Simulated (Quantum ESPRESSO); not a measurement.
# Neighbours in W, shell by shell

W, cubic, space group Im3̄m (No. 229); a = 3.178 Å. Cell and atoms were relaxed with PBE in Quantum ESPRESSO.

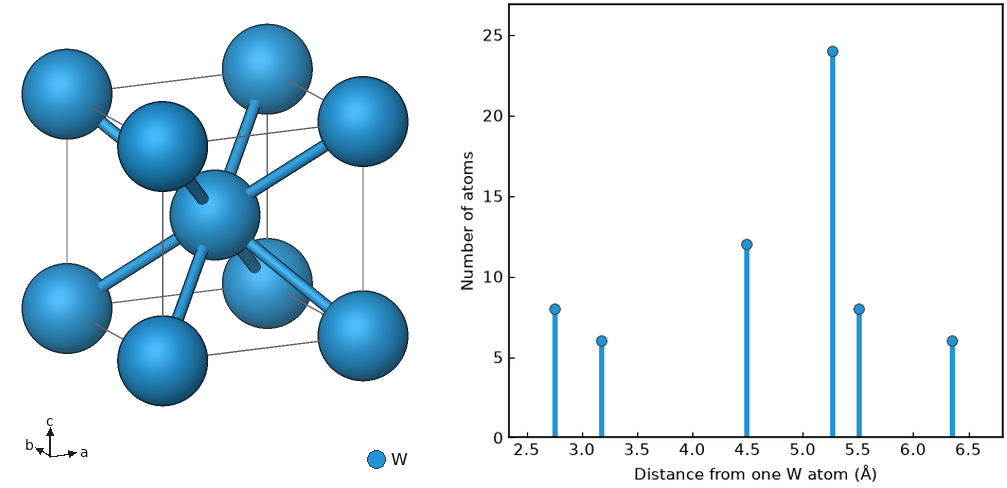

Counting outward from one W, the atoms come in shells: 8 W at 2.75 Å, 6 W at 3.18 Å, 12 W at 4.49 Å and 24 W at 5.27 Å. Eight nearest neighbours with six more only 15 % farther out mark a body-centred cubic lattice. A pair distribution function has its peaks at these distances, each broadened by the atoms' motion.

| distance (Å) | element | atoms |
| --- | --- | --- |
| 2.752 | W | 8 |
| 3.178 | W | 6 |
| 4.494 | W | 12 |
| 5.270 | W | 24 |
| 5.504 | W | 8 |
| 6.355 | W | 6 |

Run time: 21 s on 4 MPI ranks of Arm Neoverse V1, shared host (Quantum ESPRESSO's pw.x, cell relaxation, PBE, W, 1 atom, k-mesh 17×17×17, cutoff 612.3 eV).

[This study's Quantum ESPRESSO runs used version 7.5.]
